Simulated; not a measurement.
**Energy of MgO along a strain of the cell**

System: MgO (P6₃mc, 8 atoms in the cell).
Method: DFT PBEsol, scalar-relativistic, plane waves, PAW, PAW set soft_1, no spin polarisation.

The 5 runs differ only in the geometry, by a strain of the cell at fixed fractional positions. Against run 3, the strain is εzz = η. The structure derives from a Materials Project entry.

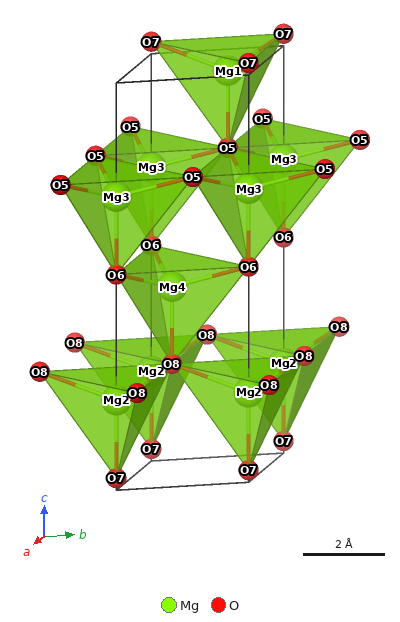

Figure 1. The structure of run 3 (polyhedral view of the cell of the calculation, seen slightly off an axis; polyhedra are completed across the faces of the cell; atoms are numbered from 1 in the order of the input). An atom can appear more than once, as a periodic image.

### Input of run 3
```yaml
crystal:
  lattice:
    - [3.4182, 0.0, 0.0]
    - [-1.7091, 2.9602480352, 0.0]
    - [0.0, 0.0, 10.4160299547]
  atoms:
    - { symbol: Mg, position: [0.3333333333, 0.6666666667, 0.9695925587] }
    - { symbol: Mg, position: [0.0, 0.0, 0.2209429155] }
    - { symbol: Mg, position: [0.0, 0.0, 0.7209429155] }
    - { symbol: Mg, position: [0.6666666667, 0.3333333333, 0.4695925587] }
    - { symbol: O, position: [0.3333333333, 0.6666666667, 0.7799203897] }
    - { symbol: O, position: [0.0, 0.0, 0.5295423161] }
    - { symbol: O, position: [0.0, 0.0, 0.0295423161] }
    - { symbol: O, position: [0.6666666667, 0.3333333333, 0.2799203897] }
basis:
  ecutwfc: 520.0
kpoints:
  mp_grid: { grid: [9, 9, 4] }
hamiltonian:
  xc: pbesol
  pseudopotentials: { kind: paw, paw: { folder: soft_1 } }
scf:
  occupations: { method: gaussian, width: 0.05 }
output:
  forces: true
  stress: true
  eigenvalues: true
```

Command:
```bash
dft run input.yaml --threads 2 --pin off --max-ram 4096MiB --backend cpu --events-out ev --progress --plain --runs-dir out
```

Run 4 differs from it as follows:
```diff
-    - [0.0, 0.0, 10.4160299547]
+    - [0.0, 0.0, 10.9716]
```

### Results, with one run withheld

```tsv
run	strain parameter η (%)	free energy per atom, from the lowest run given (meV)	pressure (GPa)	gap on the mesh (eV)
1	−5.3334	16.01	−3.30	3.01
2	−2.6664	0.00	−6.69	2.94
3	0.0000	0.68	−9.38	2.86
4	5.3338	?	?	?
5	7.9999	71.32	−14.52	2.63
```

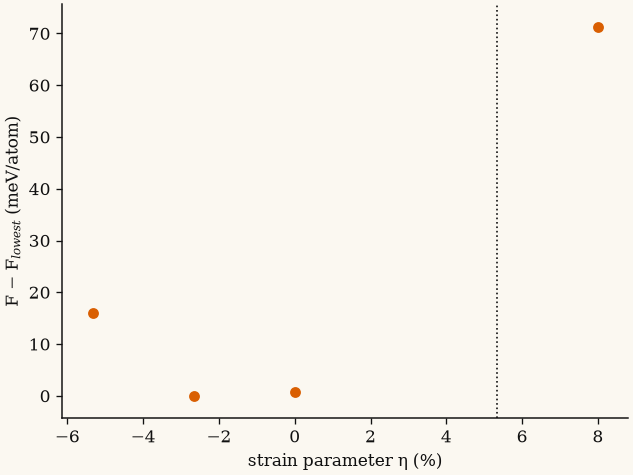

Figure 2. Free energy per atom of the runs given; the dotted line marks run 4.

What should run 4 give?

A quadratic polynomial in the coordinate, fitted to the 4 runs given, misses them by at most 1.31 meV per atom. With x = η − 0.0000, it reads F = −0.19089 + 1.8162 x + 0.89172 x² (meV per atom). At run 4 it gives 34.87 meV per atom, and the run itself gives 38.85. The fit has its minimum at η = −1.0184 %. The fit misses that run by 3.98 meV per atom. The gap on the mesh goes, without turning, from 3.01 eV in run 1 to 2.63 eV in run 5; run 4 has 2.71 eV. These are gaps of this functional on this mesh, which can miss the band edges; they aren't the measured gap.

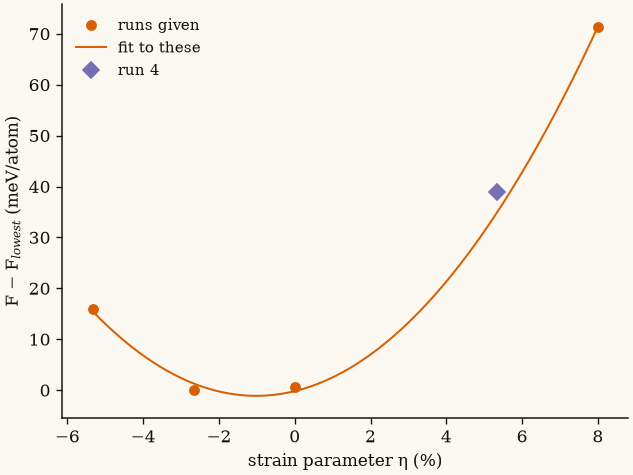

Figure 3. The fit and the withheld run.

### Output, shortened to warnings, some set-up lines, iterations and results (run 4)
```
Warning: [file] the record states the generating functional pbe (its physics header spells it `PBE`), which answers neither for hamiltonian.xc's functional nor for the pbesol family's — results may be inconsistent (PPs are generated against a specific XC)
Warning: [file] the record states the generating functional pbe (its physics header spells it `PBE`), which answers neither for hamiltonian.xc's functional nor for the pbesol family's — results may be inconsistent (PPs are generated against a specific XC)
Basis set: ecut = 520 eV, 3005 PW (Γ), exchange–correlation on 54×54×180 points (8 copies of the dense FFT grid, shifted against one another)
Symmetry: 12 space group operations
k-points: 36 of 324 (time reversal used)
Initial density: superposition of atomic densities (chi_scale 0.1, normalization cell, long waves kept (reshape's long-wave potential 0.00 eV rms))
[...]
SCF iter   1: F=—  HF=-9902.271762 eV  |F-HF|=—  |Δ(HF+E_count)|=         —  Δρ=6.44e-2  dr2=3.11e0  ethr=3.10e-3  ⟨swp⟩=6.3  Hψ=6440  notcnv=0
SCF iter   2: F=—  HF=-9901.763691 eV  |F-HF|=—  |Δ(HF+E_count)|=   5.08e-1  Δρ=3.22e-2  dr2=1.07e0  ethr=3.10e-3  ⟨swp⟩=2.0  Hψ=2878  notcnv=0  defer=128
SCF iter   3: F=—  HF=-9901.690578 eV  |F-HF|=—  |Δ(HF+E_count)|=   7.31e-2  Δρ=6.14e-3  dr2=5.23e-2  ethr=1.68e-3  ⟨swp⟩=3.0  Hψ=2439  notcnv=0  defer=128
SCF iter   4: F=—  HF=-9901.694572 eV  |F-HF|=—  |Δ(HF+E_count)|=   3.99e-3  Δρ=1.36e-3  dr2=2.07e-3  ethr=8.16e-5  ⟨swp⟩=3.0  Hψ=2480  notcnv=0  defer=128
SCF iter   5: F=—  HF=-9901.696635 eV  |F-HF|=—  |Δ(HF+E_count)|=   2.06e-3  Δρ=3.54e-4  dr2=9.77e-5  ethr=3.24e-6  ⟨swp⟩=2.0  Hψ=1744  notcnv=0  defer=56
SCF iter   6: F=—  HF=-9901.696658 eV  |F-HF|=—  |Δ(HF+E_count)|=   2.29e-5  Δρ=7.37e-5  dr2=3.93e-6  ethr=1.53e-7  ⟨swp⟩=3.0  Hψ=2520  notcnv=0  defer=56
SCF iter   7: F=—  HF=-9901.696666 eV  |F-HF|=—  |Δ(HF+E_count)|=   8.21e-6  Δρ=1.02e-5  dr2=1.39e-7  ethr=6.15e-9  ⟨swp⟩=2.3  Hψ=2022  notcnv=0  defer=56
SCF iter   8: F=-9901.696666 eV  HF=-9901.696666 eV  |F-HF|=3.10e-9  |Δ(HF+E_count)|=   1.31e-7  Δρ=2.61e-6  dr2=7.16e-9  ethr=1.56e-10  ⟨swp⟩=9.3  Hψ=5612  notcnv=0
SCF 1 converged in 8 iterations: F = -9901.696666 eV  dr2 = 7.16e-9
SCF converged after 8 iterations
Free energy (F): -9901.696666 eV
Harris-Foulkes:  -9901.696666 eV  (|F-HF|=3.10e-9)
Internal energy: -9901.696666 eV  (E = F + TS)
E sigma→0 (E₀):  -9901.696666 eV
Fermi energy:    4.636143 eV
--- Per-component energies (eV) ---
  E_band       = -1443.591283
  E_kinetic    = 949.954178
  E_local      = -8173.721149  (includes V_loc(G=0)·N_el)
  E_nonlocal   = 991.014497
  E_hartree    = 2815.065587
  E_xc         = -388.985287
  E_vxc        = -500.530409  (∫ρ·V_xc dr)
  E_paw        = -1785.620703  (= ΣΔE_a)
  E_vpaw       = -340.441098  (= ΣTr[D̂ρ^β])
  E_aug_tail   = 0.000681  (compensation charges beyond the density's cutoff)
  E_ewald      = -4309.781071
  E_core_change = 0.376601  (= ΣΔE_core)
  E_smearing   = -0.000000  (= −TS)
  E_closure    = 0.000000  (closes the sum)
  Σ components = -9901.696666   (vs F -9901.696666, Δ=0.00e0)
--- Forces (eV/Å), atoms counted from 1 ---
  atom   1  Mg     0.00000000     0.00000000    -0.05590284
  atom   2  Mg     0.00000000     0.00000000    -0.02278914
  atom   3  Mg     0.00000000    -0.00000000    -0.02278914
  atom   4  Mg    -0.00000000    -0.00000000    -0.05590284
  atom   5  O     -0.00000000     0.00000000     0.06372090
  atom   6  O     -0.00000000     0.00000000     0.01500171
  atom   7  O     -0.00000000    -0.00000000     0.01500171
  atom   8  O     -0.00000000    -0.00000000     0.06372090
  max |Σ_I F_I| component: 6.13e-5 eV/Å
--- Stress (GPa, compression-positive) ---
      -13.250048      -0.000000       0.000000
        0.000000     -13.250048      -0.000000
        0.000000      -0.000000     -13.093253
  P = ⅓ Tr σ = -13.1978 GPa (-131.978 kbar)
```

Warnings of the run: the PAW datasets were made with another functional.

Cost: 5 timed runs behind this (PBEsol single point; inputs of 8 atoms) took 14 to 18 s of wall time each (median 15 s), on 2 threads of Arm Neoverse N1. The hosts were shared, and the program was a development build.
